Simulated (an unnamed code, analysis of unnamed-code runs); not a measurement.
# monolayer AlClO with V_Al-H2

Question: what does V_Al-H2 cost in monolayer AlClO, which spin state does it take, and where do its states lie against the vacuum level? Model: a cell of 96 host atoms with 1 Al taken out and 2 H put in, with vacuum above and below.

Program: the unnamed code. Level of theory: plane-wave PAW DFT, PBEsol; supercells relaxed in a periodic cell with vacuum, the primitive cell and the final single points with the Coulomb interaction cut along the normal. Results are calculated unless marked as measured.

## Step 1: Starting point

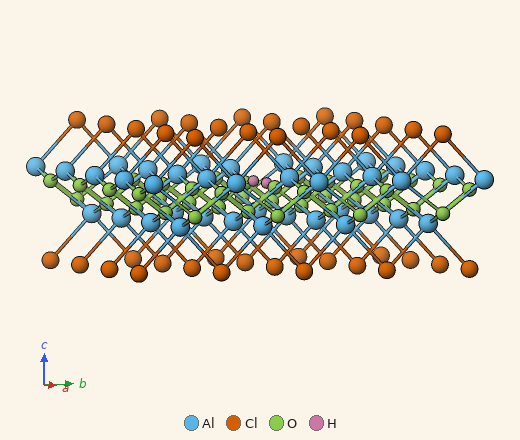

The starting structure, seen from the side, with the c axis up (aluminium blue, chlorine orange, oxygen green, hydrogen pink). Some periodic images of atoms are drawn too.

The cell holds 97 atoms: 31 Al, 32 Cl, 32 O and 2 H. Its edges and angles: a = 14.550 Å, b = 12.555 Å, c = 37.000 Å, α = 90.0°, β = 90.0°, γ = 90.0°. It derives from AlClO (AlClO monolayer (from Pmmn)), repeated 4×4×1. Vacuum lies along c. Nearest the centre at fractional (0.500, 0.500, 0.515): H97 at 0.82 Å, H96 at 0.82 Å, O65 at 1.82 Å, O60 at 1.82 Å, O64 at 1.82 Å, O41 at 1.82 Å, Cl39 at 2.51 Å, Cl33 at 2.51 Å.

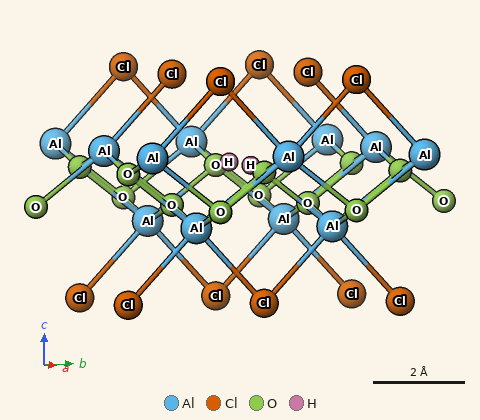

The atoms within 5 Å of the centre.

The cell's shortest repeat is 12.6 Å.

## Step 2: The perfect sheet

One layer is cut from the bulk crystal and relaxed, atoms and in-plane cell, with the Coulomb interaction cut along the normal so that the layer doesn't feel its images.

cell/input.yaml

```yaml
crystal:
  lattice:
    - [3.62, 0.0, 0.0]
    - [0.0, 3.61, 0.0]
    - [0.0, 0.0, 28.602]
  atoms:
    - { symbol: Al, position: [0.0, 0.0, 0.5187714] }
    - { symbol: Al, position: [0.5, 0.5, 0.4812286] }
    - { symbol: Cl, position: [1.0, 0.5, 0.5804489] }
    - { symbol: Cl, position: [0.5, 0.0, 0.4195511] }
    - { symbol: O, position: [0.5, 0.0, 0.5160898] }
    - { symbol: O, position: [0.0, 0.5, 0.4839102] }
  periodic: [true, true, false]
basis:
  ecutwfc: 420
  xc_grid: 2
hamiltonian:
  xc: pbesol
kpoints:
  mp_grid: { grid: [9, 9, 1] }
scf:
  occupations: { method: fermi_dirac, width: 0.02 }
  max_iter: 60
relax:
  f_tol: 0.005
  max_steps: 60
  cell: {}
output:
  forces: true
checkpoint:
  write: "../cell.run"
  compress: false
  write_wavefunctions: false
  write_every: 100000
```

Started as:

```bash
> dft run input.yaml --threads 4 --pin off --max-ram 10362MiB --backend cpu --events-out ev --progress --plain --runs-dir out
```

Numbers of over 12 decimals in the logs are rounded to 6 here.

What it wrote:

```text
[... repeated set-up lines and file paths are left out, and long positions are rounded to six places ...]
Warning: crystal.periodic: the lattice vector that does not repeat stood 0.000° off the slab's normal, 28.602 Å along it as the deck builds it. [...]
crystal.periodic: the lattice vector that does not repeat stood 0.000° off the slab's normal, 28.602 Å along it as the deck builds it. [...]
Engine: dft, aarch64-unknown-linux-gnu
Pseudopotentials: kind: paw
Pseudopotential: Al, paw, valence charge 3, recommended cutoff 420 eV (normal), Al.paw
Pseudopotential: Cl, paw, valence charge 7, recommended cutoff 420 eV (normal), Cl.paw
Pseudopotential: O, paw, valence charge 6, recommended cutoff 420 eV (normal), O.paw
Functional definition: PBEsol
  exchange = pbesol_x
  correlation = pbesol_c
Crystal: 6 atoms, lattice volume = 431.303 Å³
Basis set: ecut = 420 eV, 8395 PW (Γ), exchange–correlation on 50×50×450 points (8 copies of the dense FFT grid, shifted against one another)
Bands: 22, of which v1, the nominal top of the filled ones, is band 16 counted from 1 (15 counted from 0)
Symmetry: 8 space group operations
Space group: Pmmn (ITA 59), of the structure as read, at distance tolerance 7.6e-5 Å
k-points: 25 of 81
Non-local potential: Al, projectors of the file, l = 0: 2, l = 1: 2, l = 2: 1
Non-local potential: Cl, projectors of the file, l = 0: 2, l = 1: 2, l = 2: 2
Non-local potential: O, projectors of the file, l = 0: 2, l = 1: 2, l = 2: 1
PAW form: soft (Blöchl's): semilocal exchange-correlation on the pseudo side does not see the compensation charge
PAW frozen core: Al, regenerated for the run's functional, and the local potential with it (the file was generated under x = pbe(κ = 0.804, μ = 0.219515), c = pbe(β = 0.066725))
PAW frozen core: Cl, regenerated for the run's functional, and the local potential with it (the file was generated under x = pbe(κ = 0.804, μ = 0.219515), c = pbe(β = 0.066725))
PAW frozen core: O, regenerated for the run's functional, and the local potential with it (the file was generated under x = pbe(κ = 0.804, μ = 0.219515), c = pbe(β = 0.066725))
PAW one-centre angular grid: Al, 110 points (default); XC on 64 Gauss nodes
PAW one-centre angular grid: Cl, 110 points (default); XC on 64 Gauss nodes
PAW one-centre angular grid: O, 110 points (default); XC on 64 Gauss nodes
Initial density: superposition of atomic densities (neutral atoms: chi_scale 0, normalization atom), corrected by the library's trained network
Initial wavefunctions: pseudopotential atomic-orbital guess
Functional: x = pbesol(κ = 0.804, μ = 0.123457), c = pbesol(β = 0.046)
[...]
relax step  10: F+E_penalty+E_count = -4301.69236895 eV  Δ(F+E_penalty+E_count) = -2.998e-4 eV  max|allowed force component| = 1.004e-3 eV/Å  Δτ_max = 0.0011 Å  P = -0.004 N/m  Ω = 376.805 Å³  energy of the carried Pulay correction = +2.144e-4 eV  fix = [c, alpha, beta]  reactions: c -0.000 N/m  (5 SCF iters, dr2 threshold 4.60e-8 eV, accepted)
[...]
relax step  11: F+E_penalty+E_count = -4301.69212619 eV  Δ(F+E_penalty+E_count) = +2.428e-4 eV  max|allowed force component| = 1.047e-3 eV/Å  Δτ_max = 0.0000 Å  P = -0.007 N/m  Ω = 376.805 Å³  fix = [c, alpha, beta]  reactions: c -0.000 N/m  stress off target by 8.86e-3 N/m on what of the cell is left free  SCF on the basis re-selected at this cell (its energy is not comparable with the rows above)  (5 SCF iters)
basis re-selected at this cell: Δ(F+E_penalty+E_count) = +2.428e-4 eV, ΔP = -0.003 N/m vs the last step (what re-selecting the basis moved, of the pressure what is left beyond the Pulay correction that the steps carried, after the strain that the cell walked [...]
SCF converged after 5 iterations
Free energy (F): -4301.692126 eV
Harris-Foulkes:  -4301.692126 eV  (|F-HF|=9.73e-11)
Internal energy: -4301.692126 eV  (E = F + TS)
E sigma→0 (E₀):  -4301.692126 eV
Fermi energy:    -4.892779 eV
--- Per-component energies (eV) ---
  E_band       = -436.240639
  E_kinetic    = 731.719814
  E_local      = -51678.401723  (includes V_loc(G=0)·N_el)
  E_nonlocal   = 172.540955
  E_hartree    = 25452.807188
  E_xc         = -440.516795
  E_vxc        = -493.563906  (∫ρ·V_xc dr)
  E_paw        = -2498.522910  (= ΣΔE_a)
  E_vpaw       = -74.154926  (= ΣTr[D̂ρ^β])
  E_aug_tail   = 0.005167  (compensation charges beyond the density's cutoff)
  E_ewald      = 23958.410459
  E_core_change = 0.265718  (= ΣΔE_core)
  E_smearing   = -0.000000  (= −TS)
  E_closure    = 0.000000  (closes the sum)
  Σ components = -4301.692126   (vs F -4301.692126, Δ=0.00e0)
--- Forces (eV/Å), atoms counted from 1 ---
  atom   1  Al     0.00000000     0.00000000    -0.00089890
  atom   2  Al     0.00000000     0.00000000     0.00089890
  atom   3  Cl     0.00000000     0.00000000    -0.00096440
  atom   4  Cl     0.00000000     0.00000000     0.00096440
  atom   5  O      0.00000000     0.00000000     0.00104667
  atom   6  O      0.00000000     0.00000000    -0.00104667
  max |Σ_I F_I| component: 4.04e-28 eV/Å
--- 2D stress c σ (N/m, compression-positive) ---
       -0.005479       0.000000      -0.000000
        0.000000      -0.008856      -0.000000
       -0.000000      -0.000000      -0.000000
  P = ½ c Tr σ = -0.0072 N/m
--- Relaxed structure (9 steps of the walk, 9 accepted, 2 SCFs on fresh bases) ---
  F+E_penalty+E_count = -4301.69212619 eV   max|allowed force component| = 1.047e-3 eV/Å   (the final SCF, on the basis selected at the relaxed cell)
  cell:  # Å, volume = 376.8046 Å³
    - [3.637410, 0, 0]
    - [0, 3.138754, 0]
    - [0, 0, 33.003998]
  atoms:
    - { symbol: Al, position: [-4.390814641038144e-18, 0, 0.458255] }
    - { symbol: Al, position: [0.500000, 0.5, 0.408368] }
    - { symbol: Cl, position: [1.000000, 0.5, 0.509068] }
    - { symbol: Cl, position: [0.500000, 0, 0.357554] }
    - { symbol: O, position: [0.500000, 0, 0.445052] }
    - { symbol: O, position: [-1.114735045703283e-18, 0.5, 0.421570] }
```

Run time: 39 s. Hardware: 4 threads of Arm Neoverse V1, shared host; peak memory 0.77 GiB.

The in-plane vectors went from 3.620 and 3.610 Å, as in the bulk, to 3.637 and 3.139 Å; the layer is 5.00 Å thick between its outer atoms.

## Step 3: Does the sheet stay flat and symmetric?

The defect-free supercell is relaxed from atoms displaced by 0.08 Å at random. A buckling or a charge-density wave of the sheet itself would otherwise be counted to the defect.

pristine.relax/input.yaml

```yaml
crystal:
  lattice:
    - [14.5496407313, 0.0, 0.0]
    - [0.0, 12.5550174961, 0.0]
    - [0.0, 0.0, 17.0]
  atoms:
    - { symbol: Al, position: [0.0, 0.0, 0.548425525] }
    - { symbol: Al, position: [0.125, 0.125, 0.451574475] }
    - { symbol: Cl, position: [0.25, 0.125, 0.6470761808] }
    - { symbol: Cl, position: [0.125, 0.0, 0.3529238192] }
[... 86 atom lines left out ...]
    - { symbol: Al, position: [0.75, 0.75, 0.548425525] }
    - { symbol: Al, position: [0.875, 0.875, 0.451574475] }
    - { symbol: Cl, position: [1.0, 0.875, 0.6470761808] }
    - { symbol: Cl, position: [0.875, 0.75, 0.3529238192] }
    - { symbol: O, position: [0.875, 0.75, 0.5227944836] }
    - { symbol: O, position: [0.75, 0.875, 0.4772055164] }
basis:
  ecutwfc: 420
  xc_grid: 2
hamiltonian:
  xc: pbesol
kpoints:
  mp_grid: { grid: [1, 1, 1] }
scf:
  occupations: { method: fermi_dirac, width: 0.01 }
  max_iter: 60
output:
  forces: true
relax:
  f_tol: 0.015
  max_steps: 100
  random_displacement: { amplitude: 0.08, seed: 9920 }
```

What it wrote:

```text
[...]
Crystal: 96 atoms, lattice volume = 3105.407 Å³
Basis set: ecut = 420 eV, 60649 PW (Γ), exchange–correlation on 200×180×240 points (8 copies of the dense FFT grid, shifted against one another)
Bands: 352, of which v1, the nominal top of the filled ones, is band 256 counted from 1 (255 counted from 0)
Symmetry: 1 space group operations
k-points: 1
[...]
SCF iter   1: F=—  HF=-68822.701292 eV  |F-HF|=—  |Δ(HF+E_count)|=         —  Δρ=6.69e-3  dr2=1.19e0  ethr=1.77e-3  ⟨swp⟩=8.0  Hψ=1896  notcnv=0  defer=60
[...]
SCF iter   7: F=-68822.363719 eV  HF=-68822.363717 eV  |F-HF|=1.85e-6  |Δ(HF+E_count)|=   6.87e-6  Δρ=6.13e-6  dr2=8.38e-7  ethr=1.10e-9  ⟨swp⟩=4.0  Hψ=1107  notcnv=0
SCF 1 converged in 7 iterations: F = -68822.363719 eV  dr2 = 8.38e-7
[...]
- { symbol: O, position: [0.000391, 0.624443, 0.477431] }
    - { symbol: Al, position: [0.000340, 0.749455, 0.548698] }
    - { symbol: Al, position: [0.125402, 0.874471, 0.451940] }
    - { symbol: Cl, position: [0.250322, 0.874478, 0.647394] }
    - { symbol: Cl, position: [0.125467, 0.749464, 0.353331] }
    - { symbol: O, position: [0.125361, 0.749475, 0.523184] }
    - { symbol: O, position: [0.000386, 0.874481, 0.477464] }
[...]
- { symbol: Al, position: [0.750368, 0.499472, 0.548560] }
    - { symbol: Al, position: [0.875390, 0.624465, 0.451775] }
    - { symbol: Cl, position: [1.000212, 0.624466, 0.647281] }
    - { symbol: Cl, position: [0.875393, 0.499484, 0.353154] }
    - { symbol: O, position: [0.875356, 0.499454, 0.522994] }
    - { symbol: O, position: [0.750369, 0.624470, 0.477317] }
    - { symbol: Al, position: [0.750385, 0.749466, 0.548578] }
    - { symbol: Al, position: [0.875414, 0.874474, 0.451788] }
    - { symbol: Cl, position: [1.000233, 0.874484, 0.647297] }
    - { symbol: Cl, position: [0.875454, 0.749498, 0.353174] }
    - { symbol: O, position: [0.875370, 0.749450, 0.523002] }
    - { symbol: O, position: [0.750400, 0.874485, 0.477344] }
[key lines of the parts left out:]
SCF converged after 3 iterations
Free energy (F): -68826.718382 eV
Fermi energy:    0.429803 eV
```

Run time: 92 s. Hardware: 4 threads; peak memory 3.2 GiB.

At the zone centre alone the symmetric supercell lies within 4 meV an atom of the primitive cell's dense mesh.

It returns to the energy of the symmetric cell, so the symmetric sheet is kept as the host.

## Step 4: Band edges against the vacuum level

With the interaction cut along the normal, the potential far from the sheet is the zero of energy, so band edges and defect states of different cells share one scale, as long as a cell has no dipole along the normal.

host/input.yaml

```yaml
crystal:
  lattice:
    - [3.6374101828, 0.0, 0.0]
    - [0.0, 3.138754374, 0.0]
    - [0.0, 0.0, 37.0]
  atoms:
    - { symbol: Al, position: [0.0, 0.0, 0.5222495656] }
    - { symbol: Al, position: [0.5, 0.5, 0.4777504344] }
    - { symbol: Cl, position: [1.0, 0.5, 0.5675755425] }
    - { symbol: Cl, position: [0.5, 0.0, 0.4324244575] }
    - { symbol: O, position: [0.5, 0.0, 0.5104731411] }
    - { symbol: O, position: [0.0, 0.5, 0.4895268589] }
  periodic: [true, true, false]
basis:
  ecutwfc: 420
  xc_grid: 2
hamiltonian:
  xc: pbesol
kpoints:
  mp_grid: { grid: [4, 4, 1] }
  band_path: { path: [VBM, CBM], npoints: 1 }
scf:
  occupations: { method: fixed }
  max_iter: 60
output:
  forces: true
  eigenvalues: true
  write_potential: true
  volumetric_format: npy
```

What it wrote:

```text
[...]
Crystal: 6 atoms, lattice volume = 422.427 Å³
Basis set: ecut = 420 eV, 8125 PW (Γ), exchange–correlation on 50×48×500 points (8 copies of the dense FFT grid, shifted against one another)
Bands: 22, of which v1, the nominal top of the filled ones, is band 16 counted from 1 (15 counted from 0)
Symmetry: 8 space group operations
[...]
k-points: 9 of 16
[...]
SCF iter   1: F=—  HF=-4301.690260 eV  |F-HF|=—  |Δ(HF+E_count)|=         —  Δρ=4.44e-3  dr2=7.10e-2  ethr=1.77e-3  ⟨swp⟩=8.0  Hψ=1258  notcnv=0  defer=36
[...]
SCF iter   7: F=-4301.670039 eV  HF=-4301.670039 eV  |F-HF|=6.98e-9  |Δ(HF+E_count)|=   1.15e-7  Δρ=2.38e-6  dr2=1.56e-8  ethr=3.13e-10  ⟨swp⟩=36.1  Hψ=3162  notcnv=0
SCF 1 converged in 7 iterations: F = -4301.670039 eV  dr2 = 1.56e-8
[...]
NSCF: frozen V_eff on 16 k-points
[...]
WARN: The output density's exchange-correlation potential varies sharply where the density is thin. Do not read a vacuum level from v_tot or v_xc, or from such a field of the output density. [...]
SCF converged after 7 iterations
Free energy (F): -4301.670039 eV
[...]
Internal energy: -4301.670039 eV  (E = F + TS)
E sigma→0 (E₀):  -4301.670039 eV
Fermi energy:    -7.846116 eV
[...]
--- Forces (eV/Å), atoms counted from 1 ---
  atom   1  Al     0.00000000     0.00000000     0.00294478
  atom   2  Al     0.00000000     0.00000000    -0.00294478
  atom   3  Cl     0.00000000     0.00000000    -0.00713716
  atom   4  Cl     0.00000000     0.00000000     0.00713716
  atom   5  O      0.00000000     0.00000000     0.00407355
  atom   6  O      0.00000000     0.00000000    -0.00407355
  max |Σ_I F_I| component: 0.00e0 eV/Å
--- Band table (eV; the first three rows and the last of 9) ---
[...]
[... further k-points left out ...]
  ° read free of the cell's end (the report's vacuum.weakly_bound_levels)
```

Elapsed: 7.3 s, on 4 threads; peak memory 0.69 GiB.

In the SCF lines HF is the Harris–Foulkes energy and dr2 the Hartree energy of the density residual, in eV; the loop may stop once dr2 is under the threshold and the program's other checks hold. Hψ counts applications of the Hamiltonian.

The band edges were searched for over the zone, on the density of this mesh. The valence top lies 7.84 eV and the conduction bottom 1.95 eV below the vacuum level: a gap of 5.89 eV.

(Continued in part 2 of 3.)

[Logs are printed without paths, hosts, clocks, repeated set-up lines and the standing remarks that a program may print on its own settings, such as how far it seeks lower states.]

[Hosts, paths, dates, database ids (printed as entryN), source tags and the programs' standing remarks are cut or masked in the printed files.]

[Maps of the electrostatic potential energy from the unnamed code leave out the sawtooth potential of an applied field or a dipole correction, so their vacuum need not be flat.]
